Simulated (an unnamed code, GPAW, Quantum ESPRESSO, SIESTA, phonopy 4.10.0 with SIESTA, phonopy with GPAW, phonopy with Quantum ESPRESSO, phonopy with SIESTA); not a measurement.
# KBr: vibrational entropy S against temperature, fitted and tested on a withheld row

System: KBr, 1 K and 1 Br in the cell, space group Fm-3m. Cell as run: a = 4.564, b = 4.564, c = 4.564 Å, angles 60.0, 60.0, 60.0°, 2 atoms.

Method: DFT LDA, numerical atomic orbitals (DZ), PseudoDojo norm-conserving pseudopotentials converted to PSML (phonopy 4.10.0 with SIESTA 5.4.2). Settings shared by all rows: grid guard on, DZ basis, cutoff 800 Ry, orbital energy shift 0.002 Ry, smearing width 0.01 eV, 3×3×3 k-mesh, own relaxed cell on, 2×2×2 supercell, displacement 0.01 Å, n displaced cells 2. SIESTA LDA DZ (own cell) and GPAW LDA sz(dzp) stand 4.9 % apart by the same measure, nearer to each other than either is to the first. These are harmonic frequencies at zero temperature: anharmonic shifts and linewidths and thermal expansion are left out.

Harmonic thermodynamic functions per atom, summed by phonopy over a mesh off the zone centre; melting is ignored.

Results; the value marked ? is withheld:

```tsv
temperature (K)	vibrational entropy S (J/mol-atom/K)
0	0.00
50	7.01
100	18.40
200	33.73
300	43.44
400	50.48
500	55.98
600	60.49
700	?
800	67.63
900	70.56
1000	73.18
```

What vibrational entropy S should the row at temperature = 700 K hold? Fit a suitable law to the other rows.

**Law.** At high temperature the harmonic entropy is S = 3R [ln(T/θ₀) + 1] + b/T², with kθ₀ the geometric mean of ħω, so S − 3R ln T is a straight line in 1/T² (3R = 24.943 J/(mol K), T in K). Only rows from 300 K up are used. In symbols, S − 3R ln T = c0 + c1 (10⁴/T²), with vibrational entropy S in J/mol-atom/K.

**Fit.** Least squares on 7 rows: the means are 0.0399084 for 10⁴/T² and -99.0355 for S − 3R ln T; the sums about the means are Sxx = 0.00797109 and Sxy = 0.0230166. So c1 = Sxy/Sxx = 2.8875 and c0 = -99.0355 − c1 × 0.0399084 = -99.1508.

```tsv
temperature (K)	10⁴/T²	S − 3R ln T	computed	fit	computed − fit
300	0.11111	-98.8317	43.44	43.442	-0.002
400	0.0625	-98.9675	50.48	50.477	0.003
500	0.04	-99.0335	55.98	55.978	0.002
600	0.027778	-99.0712	60.49	60.491	-0.001
800	0.015625	-99.1069	67.63	67.631	-0.001
900	0.012346	-99.1149	70.56	70.560	0.000
1000	0.01	-99.1229	73.18	73.181	-0.001
```

The intercept is 3R (1 − ln θ₀), so θ₀ = exp(1 − c0/3R) = 145 K, or 101 cm⁻¹.

**Prediction.** At temperature = 700 K, 10⁴/T² = 0.020408, the fit gives S − 3R ln T = -99.0919, so the law predicts 64.314 J/mol-atom/K. The computed value is 64.32 J/mol-atom/K, within one unit of its last digit of the prediction. The row lies between fitted rows, so this is an interpolation.

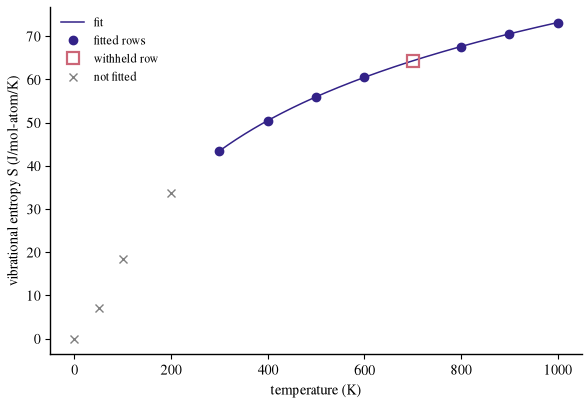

The rows, the fitted law and the withheld row.

Cost of the run (SIESTA, forces on displaced supercells, LDA, KBr, 2 atoms in the unit cell, k-mesh 3×3×3, basis DZ, supercell 2×2×2): 2.6 min of wall time on 4 threads of Arm Neoverse V1, shared host.

[Host names and launcher messages were left out of these logs when they were recorded.]

[Logs are printed without paths, hosts, clocks, repeated set-up lines and the standing remarks that a program may print on its own settings, such as how far it seeks lower states.]

[Hosts, paths, dates, database ids (printed as entryN), source tags and the programs' standing remarks are cut or masked in the printed files.]

[This study's Quantum ESPRESSO runs used version 7.5.]
